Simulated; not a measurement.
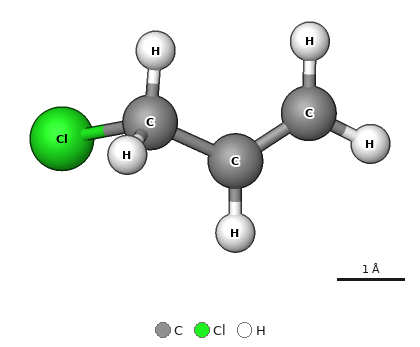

**Figure 1.** The structure as given in the input (ball-and-stick view, seen at a tilt). Bond lengths as drawn: C–C 1.32 to 1.48 Å, C–Cl 1.79 Å and C–H 1.08 to 1.09 Å.

Molecular dynamics of C₃H₅Cl

- system: C₃H₅Cl
- method: RKS BLYP-d3bj/def2-SVP

The geometry comes from this level: PBE0-D4/def2-TZVP. Figures and captions count atoms from 1; the log counts them from 0 in places.

**What the program printed**
```
Functional definition: BLYP
  name "BLYP"
  cite "Becke, Phys. Rev. A 38, 3098 (1988) doi:10.1103/PhysRevA.38.3098"
  cite "Lee, Yang & Parr, Phys. Rev. B 37, 785 (1988) doi:10.1103/PhysRevB.37.785"
  parameter beta = 0.0042
  parameter a = 0.04918
  parameter b = 0.132
  parameter c = 0.2533
  parameter d = 0.349
  exchange = b88_x(beta = beta)
  correlation = lyp_c(a = a, b = b, c = c, d = d)
959 factors; their error is unknown
mean field evaluation 1: about -15697.1827 eV, gradient 5.7e1 eV
mean field evaluation 2: about -15685.1712 eV, gradient 8.6e1 eV
mean field evaluation 4: about -15706.1915 eV, gradient 5.6e0 eV
mean field evaluation 8: about -15706.2698 eV, gradient 1.2e-1 eV
mean field evaluation 16: about -15706.2186 eV, gradient 1.1e-4 eV
mean field -15706.21858296 eV, -577.1928868665 hartree, gradient 1.3e-5 eV, S^2 0.000000; 0 other end points of the search recorded, 0 dependent functions left out
the calculation of the forces begins
reference -15706.21886546 eV, -577.1928972480 hartree; 20, 20 occupied and 65, 65 virtual orbitals, 959 factors
md step     0: t =     0.00 fs  T =   300.0 K  F+E_penalty+E_count = -15706.59179515 eV  E_kin = 0.271446 eV  conserved = -15706.32034916 eV  (27 SCF iters)
these checks for a lower state are left out or cut short: starts, cluster_reference, orbital_swaps, neighbouring_geometries, increment
959 factors; their error is unknown
mean field -15706.21805705 eV, -577.1928675397 hartree, gradient 7.8e-6 eV, S^2 0.000000; 0 other end points of the search recorded, 0 dependent functions left out
[... from here on the field's lines of each further geometry are left out, up to the last ...]
md step     1: t =     1.00 fs  T =   299.7 K  F+E_penalty+E_count = -15706.59051909 eV  E_kin = 0.271133 eV  conserved = -15706.31938653 eV  (32 SCF iters, 3 dispersion substeps)
md step     2: t =     2.00 fs  T =   239.5 K  F+E_penalty+E_count = -15706.53218865 eV  E_kin = 0.216736 eV  conserved = -15706.31545424 eV  (31 SCF iters, 3 dispersion substeps)
md step     3: t =     3.00 fs  T =   177.9 K  F+E_penalty+E_count = -15706.47365724 eV  E_kin = 0.160963 eV  conserved = -15706.31270363 eV  (32 SCF iters, 3 dispersion substeps)
md step     4: t =     4.00 fs  T =   160.3 K  F+E_penalty+E_count = -15706.45764114 eV  E_kin = 0.145050 eV  conserved = -15706.31261926 eV  (33 SCF iters, 3 dispersion substeps)
md step     5: t =     5.00 fs  T =   188.0 K  F+E_penalty+E_count = -15706.48531846 eV  E_kin = 0.170148 eV  conserved = -15706.31523209 eV  (33 SCF iters, 3 dispersion substeps)
md step     6: t =     6.00 fs  T =   218.6 K  F+E_penalty+E_count = -15706.51647828 eV  E_kin = 0.197776 eV  conserved = -15706.31881757 eV  (32 SCF iters, 3 dispersion substeps)
md step     7: t =     7.00 fs  T =   200.2 K  F+E_penalty+E_count = -15706.50016601 eV  E_kin = 0.181151 eV  conserved = -15706.31919547 eV  (30 SCF iters, 3 dispersion substeps)
md step     8: t =     8.00 fs  T =   136.2 K  F+E_penalty+E_count = -15706.43712925 eV  E_kin = 0.123197 eV  conserved = -15706.31417490 eV  (33 SCF iters, 3 dispersion substeps)
md step     9: t =     9.00 fs  T =   101.2 K  F+E_penalty+E_count = -15706.40207584 eV  E_kin = 0.091596 eV  conserved = -15706.31077882 eV  (32 SCF iters, 3 dispersion substeps)
md step    10: t =    10.00 fs  T =   140.6 K  F+E_penalty+E_count = -15706.44190551 eV  E_kin = 0.127191 eV  conserved = -15706.31508518 eV  (33 SCF iters, 3 dispersion substeps)
md step    11: t =    11.00 fs  T =   197.3 K  F+E_penalty+E_count = -15706.49739982 eV  E_kin = 0.178498 eV  conserved = -15706.31938880 eV  (33 SCF iters, 3 dispersion substeps)
md step    12: t =    12.00 fs  T =   205.1 K  F+E_penalty+E_count = -15706.50314028 eV  E_kin = 0.185538 eV  conserved = -15706.31824013 eV  (32 SCF iters, 3 dispersion substeps)
md step    13: t =    13.00 fs  T =   171.4 K  F+E_penalty+E_count = -15706.46934945 eV  E_kin = 0.155114 eV  conserved = -15706.31502577 eV  (33 SCF iters, 3 dispersion substeps)
md step    14: t =    14.00 fs  T =   144.1 K  F+E_penalty+E_count = -15706.44245992 eV  E_kin = 0.130409 eV  conserved = -15706.31298150 eV  (32 SCF iters, 3 dispersion substeps)
md step    15: t =    15.00 fs  T =   157.0 K  F+E_penalty+E_count = -15706.45410453 eV  E_kin = 0.142025 eV  conserved = -15706.31315773 eV  (32 SCF iters, 3 dispersion substeps)
md step    16: t =    16.00 fs  T =   206.3 K  F+E_penalty+E_count = -15706.50104931 eV  E_kin = 0.186649 eV  conserved = -15706.31567344 eV  (29 SCF iters, 3 dispersion substeps)
md step    17: t =    17.00 fs  T =   251.6 K  F+E_penalty+E_count = -15706.54489371 eV  E_kin = 0.227619 eV  conserved = -15706.31880589 eV  (32 SCF iters, 3 dispersion substeps)
md step    18: t =    18.00 fs  T =   248.7 K  F+E_penalty+E_count = -15706.54183528 eV  E_kin = 0.225023 eV  conserved = -15706.31863395 eV  (32 SCF iters, 3 dispersion substeps)
md step    19: t =    19.00 fs  T =   207.2 K  F+E_penalty+E_count = -15706.49942898 eV  E_kin = 0.187445 eV  conserved = -15706.31407780 eV  (33 SCF iters, 3 dispersion substeps)
the calculation of the forces begins
reference -15706.11684692 eV, -577.1891481360 hartree; 20, 20 occupied and 65, 65 virtual orbitals, 959 factors
959 factors; their error is unknown
mean field evaluation 192: about -15706.1166 eV, gradient 5.3e-3 eV
mean field -15706.11656030 eV, -577.1891376030 hartree, gradient 1.9e-5 eV, S^2 0.000000; 1 other end points of the search recorded, 0 dependent functions left out
the calculation of the forces begins
reference -15706.11684692 eV, -577.1891481360 hartree; 20, 20 occupied and 65, 65 virtual orbitals, 959 factors
md step    20: t =    20.00 fs  T =   192.0 K  F+E_penalty+E_count = -15706.48363477 eV  E_kin = 0.173752 eV  conserved = -15706.31222688 eV  (29 SCF iters, 3 dispersion substeps)
```

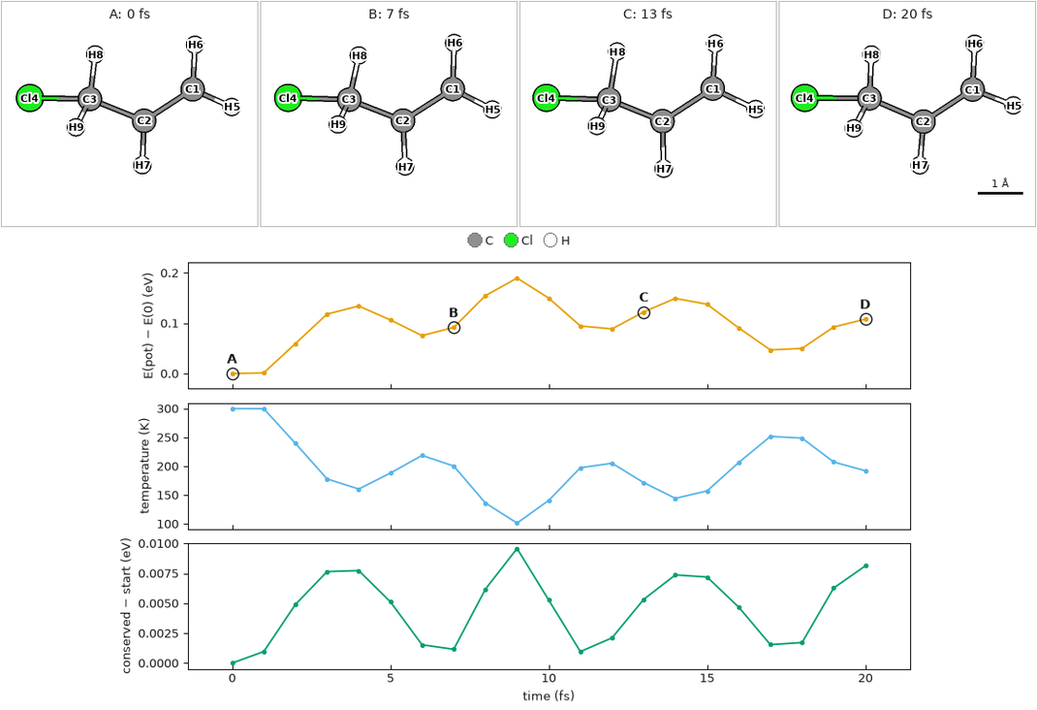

**Figure 2.** Frames of the molecular dynamics (ball-and-stick, seen at a tilt) above the curves, on which the letters mark them. The trajectory kept here has 21 frames over 20 fs. The temperature starts at 300 K, ranges from 101 to 300 K and averages 193 K over the second half. The potential energy ends 0.108 eV above its first value. The conserved quantity stays within 0.0096 eV. After an unweighted best fit of the last frame on the first, the root-mean-square displacement is 0.06 Å, and Cl4 has moved furthest (0.09 Å).

```
Total energy: -15706.48392139 eV, -577.2026378740 hartree
Atom 0 at    -0.273471     1.370373    -0.438920 Å, force    -0.385294    -0.321606     0.384540 eV/Å
Atom 1 at     0.391670     0.206118    -0.422850 Å, force    -1.050400    -0.292222     1.522530 eV/Å
Atom 2 at     0.087424    -0.842006     0.624258 Å, force     1.604344    -1.070428    -2.235825 eV/Å
Atom 3 at    -0.389969    -2.481022    -0.211242 Å, force     0.113085     0.324903     0.087310 eV/Å
Atom 4 at    -0.030855     2.188814    -1.080575 Å, force     0.397421     0.747065    -0.945557 eV/Å
Atom 5 at    -1.133450     1.572809     0.212607 Å, force    -0.021192    -0.150854     0.298976 eV/Å
Atom 6 at     1.192849    -0.035749    -1.089067 Å, force     0.888079    -0.063248    -0.727630 eV/Å
Atom 7 at    -0.742248    -0.651197     1.230643 Å, force    -1.561120     0.701503     1.383431 eV/Å
Atom 8 at     0.987625    -1.134549     1.187209 Å, force     0.015078     0.124887     0.232224 eV/Å
Dipole moment:     0.112243     0.385805     0.159791 e Å
```

**Trajectory as extended XYZ (Å, eV, eV/Å), 11 of the 21 frames kept, from step=0 to step=20**
```
9
Properties=species:S:1:pos:R:3:forces:R:3 step=0 time_fs=0.0 energy=-15706.59180 temperature=300.0
C    -0.2867    1.3094   -0.4504   -0.3055   0.6065  -0.0901
C     0.3803    0.1665   -0.3897    0.2914  -0.4830   0.1313
C     0.0908   -0.8964    0.6031    0.0839   0.1636   0.0194
Cl   -0.3832   -2.4245   -0.2105   -0.2467  -0.8224  -0.4105
H    -0.0360    2.0731   -1.1769    0.1133   0.4351  -0.3956
H    -1.1081    1.5224    0.2265   -0.4367   0.1340   0.3564
H     1.1915   -0.0352   -1.0839    0.4314  -0.1268  -0.3607
H    -0.7291   -0.6187    1.2638   -0.3860   0.1779   0.3919
H     0.9688   -1.1427    1.2011    0.4549  -0.0850   0.3579
9
Properties=species:S:1:pos:R:3:forces:R:3 step=2 time_fs=2.0 energy=-15706.53219 temperature=239.5
C    -0.2865    1.3095   -0.4463   -0.0399   1.8993  -1.0278
C     0.3690    0.1673   -0.3962    1.7367  -0.9860  -0.5143
C     0.1015   -0.8968    0.6023   -1.4758   0.7452   1.1634
Cl   -0.3843   -2.4291   -0.2115   -0.0954  -0.5950  -0.1629
H     0.0099    2.1132   -1.1820   -0.3501  -0.5821   0.5645
H    -1.1051    1.5183    0.2328   -0.5091   0.2072   0.3331
H     1.2342   -0.0068   -1.0958   -0.5543  -0.0163   0.3781
H    -0.7657   -0.5617    1.2927    0.9437  -0.5082  -0.7712
H     0.9588   -1.1071    1.2551    0.3443  -0.1641   0.0371
9
Properties=species:S:1:pos:R:3:forces:R:3 step=4 time_fs=4.0 energy=-15706.45764 temperature=160.3
C    -0.2865    1.3154   -0.4452   -0.2985   1.9797  -0.6948
C     0.3629    0.1651   -0.4043    2.1083  -0.7726  -0.5521
C     0.1078   -0.8948    0.6051   -1.4318   0.8559   1.6036
Cl   -0.3855   -2.4344   -0.2127    0.0221  -0.3875   0.0614
H     0.0431    2.1331   -1.1675   -0.5421  -0.7744   0.7261
H    -1.1201    1.5216    0.2505    0.0208   0.1104  -0.1571
H     1.2574    0.0206   -1.0947   -0.8674  -0.0768   0.5444
H    -0.7690   -0.5230    1.2944    1.1117  -0.7799  -0.9867
H     0.9610   -1.0775    1.3098   -0.1230  -0.1549  -0.5449
9
Properties=species:S:1:pos:R:3:forces:R:3 step=6 time_fs=6.0 energy=-15706.51648 temperature=218.6
C    -0.2875    1.3274   -0.4461   -0.5335   0.5729   0.3396
C     0.3634    0.1605   -0.4140    1.2193   0.0752   0.1042
C     0.1097   -0.8902    0.6128   -0.5088   0.5910   0.8959
Cl   -0.3868   -2.4402   -0.2138    0.0960  -0.2244   0.2421
H     0.0566    2.1257   -1.1272   -0.3184  -0.0259   0.0508
H    -1.1346    1.5292    0.2627    0.4278   0.0209  -0.5094
H     1.2497    0.0447   -1.0743   -0.2802  -0.2548   0.0456
H    -0.7323   -0.5130    1.2603    0.1746  -0.5477  -0.3312
H     0.9594   -1.0540    1.3445   -0.2766  -0.2071  -0.8377
9
Properties=species:S:1:pos:R:3:forces:R:3 step=8 time_fs=8.0 energy=-15706.43713 temperature=136.2
C    -0.2901    1.3411   -0.4461   -0.3396  -1.3312   1.0887
C     0.3677    0.1562   -0.4232   -0.2332   1.0273   1.0540
C     0.1100   -0.8838    0.6232    0.8312  -0.0305  -0.9138
Cl   -0.3879   -2.4461   -0.2146    0.1439  -0.0944   0.3714
H     0.0585    2.1183   -1.0858    0.1105   0.9941  -0.8475
H    -1.1341    1.5379    0.2565    0.2859   0.0300  -0.3695
H     1.2324    0.0592   -1.0530    0.7198  -0.4168  -0.7055
H    -0.6914   -0.5226    1.2154   -1.5604   0.1394   0.9393
H     0.9484   -1.0386    1.3484    0.0418  -0.3178  -0.6170
9
Properties=species:S:1:pos:R:3:forces:R:3 step=10 time_fs=10.0 energy=-15706.44191 temperature=140.6
C    -0.2936    1.3509   -0.4428    0.6891  -1.6519   0.3178
C     0.3715    0.1551   -0.4293   -0.5746   1.5247   1.2077
C     0.1127   -0.8773    0.6308    0.2869  -0.0417  -1.7462
Cl   -0.3888   -2.4522   -0.2150    0.1971   0.0010   0.4253
H     0.0632    2.1452   -1.0737    0.0186   0.6672  -0.6541
H    -1.1239    1.5478    0.2373   -0.2945   0.1023   0.1624
H     1.2399    0.0581   -1.0566    0.6631  -0.3865  -0.6534
H    -0.7056   -0.5287    1.2033   -1.5421   0.1968   1.0146
H     0.9395   -1.0354    1.3294    0.5563  -0.4119  -0.0741
9
Properties=species:S:1:pos:R:3:forces:R:3 step=12 time_fs=12.0 energy=-15706.50314 temperature=205.1
C    -0.2949    1.3556   -0.4387    1.5295  -0.6157  -0.8615
C     0.3737    0.1588   -0.4316    0.2258   1.4556   0.5905
C     0.1159   -0.8708    0.6332   -1.6467   0.4205  -0.9674
Cl   -0.3896   -2.4583   -0.2150    0.2482   0.0794   0.4088
H     0.0678    2.1956   -1.0852   -0.4009  -0.5092   0.1776
H    -1.1241    1.5615    0.2236   -0.5520   0.0849   0.4422
H     1.2701    0.0428   -1.0832   -0.3958  -0.1776   0.1377
H    -0.7736   -0.5289    1.2268    0.4105  -0.3839  -0.1029
H     0.9508   -1.0475    1.3069    0.5813  -0.3541   0.1749
9
Properties=species:S:1:pos:R:3:forces:R:3 step=14 time_fs=14.0 energy=-15706.44246 temperature=144.1
C    -0.2916    1.3584   -0.4370    1.0545   0.2986  -0.8804
C     0.3766    0.1671   -0.4320    0.7073   1.0411   0.2497
C     0.1142   -0.8632    0.6324   -1.9702   0.2789  -0.1277
Cl   -0.3901   -2.4643   -0.2146    0.2618   0.1590   0.3513
H     0.0579    2.2282   -1.0912   -0.4967  -1.0392   0.4941
H    -1.1432    1.5780    0.2251    0.0069  -0.1336   0.0873
H     1.2866    0.0205   -1.1055   -0.9926   0.0313   0.6142
H    -0.8286   -0.5426    1.2480    1.5349  -0.5454  -0.6671
H     0.9823   -1.0727    1.2896   -0.1058  -0.0906  -0.1215
9
Properties=species:S:1:pos:R:3:forces:R:3 step=16 time_fs=16.0 energy=-15706.50105 temperature=206.3
C    -0.2851    1.3619   -0.4380    0.0209   0.3988  -0.1273
C     0.3815    0.1788   -0.4315    0.3707   0.5423   0.5224
C     0.1064   -0.8547    0.6311   -0.9620  -0.2526  -0.0340
Cl   -0.3903   -2.4701   -0.2137    0.2315   0.2232   0.2673
H     0.0299    2.2235   -1.0801   -0.1995  -0.5939   0.0933
H    -1.1621    1.5893    0.2300    0.6183  -0.3500  -0.2915
H     1.2672   -0.0008   -1.1060   -0.6699   0.1120   0.4200
H    -0.8279   -0.5762    1.2456    1.3186  -0.2709  -0.4618
H     1.0101   -1.1013    1.2678   -0.7287   0.1912  -0.3884
9
Properties=species:S:1:pos:R:3:forces:R:3 step=18 time_fs=18.0 energy=-15706.54183 temperature=248.7
C    -0.2784    1.3665   -0.4394   -0.6382  -0.3007   0.6637
C     0.3875    0.1922   -0.4291   -0.6127   0.1571   1.2586
C     0.0957   -0.8470    0.6295    0.8133  -0.8605  -1.0978
Cl   -0.3902   -2.4757   -0.2126    0.1727   0.2725   0.1746
H    -0.0052    2.1978   -1.0666    0.2738   0.4938  -0.7604
H    -1.1588    1.5877    0.2249    0.6188  -0.3635  -0.2160
H     1.2240   -0.0184   -1.0918    0.3438   0.0051  -0.3206
H    -0.7802   -0.6194    1.2275   -0.2604   0.3084   0.5570
H     1.0116   -1.1231    1.2320   -0.7111   0.2878  -0.2592
9
Properties=species:S:1:pos:R:3:forces:R:3 step=20 time_fs=20.0 energy=-15706.48364 temperature=192.0
C    -0.2735    1.3704   -0.4389   -0.3853  -0.3216   0.3845
C     0.3917    0.2061   -0.4229   -1.0504  -0.2922   1.5225
C     0.0874   -0.8420    0.6243    1.6043  -1.0704  -2.2358
Cl   -0.3900   -2.4810   -0.2112    0.1131   0.3249   0.0873
H    -0.0309    2.1888   -1.0806    0.3974   0.7471  -0.9456
H    -1.1335    1.5728    0.2126   -0.0212  -0.1509   0.2990
H     1.1928   -0.0357   -1.0891    0.8881  -0.0632  -0.7276
H    -0.7422   -0.6512    1.2306   -1.5611   0.7015   1.3834
H     0.9876   -1.1345    1.1872    0.0151   0.1249   0.2322
```

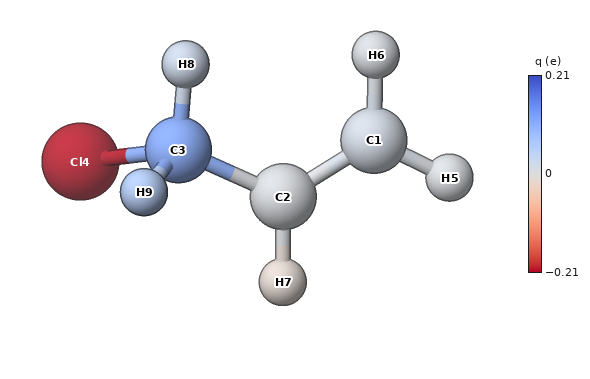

**Figure 3.** Mulliken charges, as the colour of each atom (ball-and-stick view, seen at a tilt; atoms are numbered from 1 in the order of the input). By element: C +0.01 to +0.11, Cl −0.20 and H −0.01 to +0.05 e.

This output came from the following input.

**The input**
```yaml
crystal:
  periodic: [false, false, false]
  atoms:
    - {symbol: C, position_ang: [-0.286705, 1.309445, -0.450430]}
    - {symbol: C, position_ang: [0.380312, 0.166470, -0.389733]}
    - {symbol: C, position_ang: [0.090801, -0.896395, 0.603085]}
    - {symbol: Cl, position_ang: [-0.383157, -2.424498, -0.210530]}
    - {symbol: H, position_ang: [-0.035957, 2.073064, -1.176926]}
    - {symbol: H, position_ang: [-1.108067, 1.522390, 0.226534]}
    - {symbol: H, position_ang: [1.191514, -0.035224, -1.083907]}
    - {symbol: H, position_ang: [-0.729117, -0.618726, 1.263834]}
    - {symbol: H, position_ang: [0.968776, -1.142726, 1.201070]}
basis:
  gaussian: {orbitals: def2-SVP}
hamiltonian: {xc: {name: BLYP}, dispersion: d3bj}
md: {timestep: 1 fs, n_steps: 20, ensemble: nvt_nose_hoover, temperature: 300, initial_velocities: maxwell_boltzmann, seed: 575}
```

Command:
```bash
dft run in.yaml --threads 4 --pin off --events-out ev --progress --plain --max-ram 10444MiB
```

**Results in brief**

```csv
quantity,value
outcome,finished
mean temperature over the second half,193 K
trajectory,"20 steps, 20 fs"
ensemble,nvt_nose_hoover
temperature in the input,300 K
time step,1 fs
potential energy (last step),−15706.4839 eV
mean-field energy (last step),−15706.1168 eV
dispersion energy (last step),−0.3671 eV
SCF solution under orbital rotations (last step),stable
largest force (length of the vector) (last step),2.953 eV/Å
dipole moment (last step),2.08 D
hardware,"4 threads of Arm Neoverse V1, 23 GiB of memory available, shared host"
wall time,15 s (CPU time 52 s)
peak memory,0.12 GiB
```

**Notes**

So short a trajectory is not equilibrated. The temperature stays far from the 300 K of the thermostat over the second half: the run isn't equilibrated.
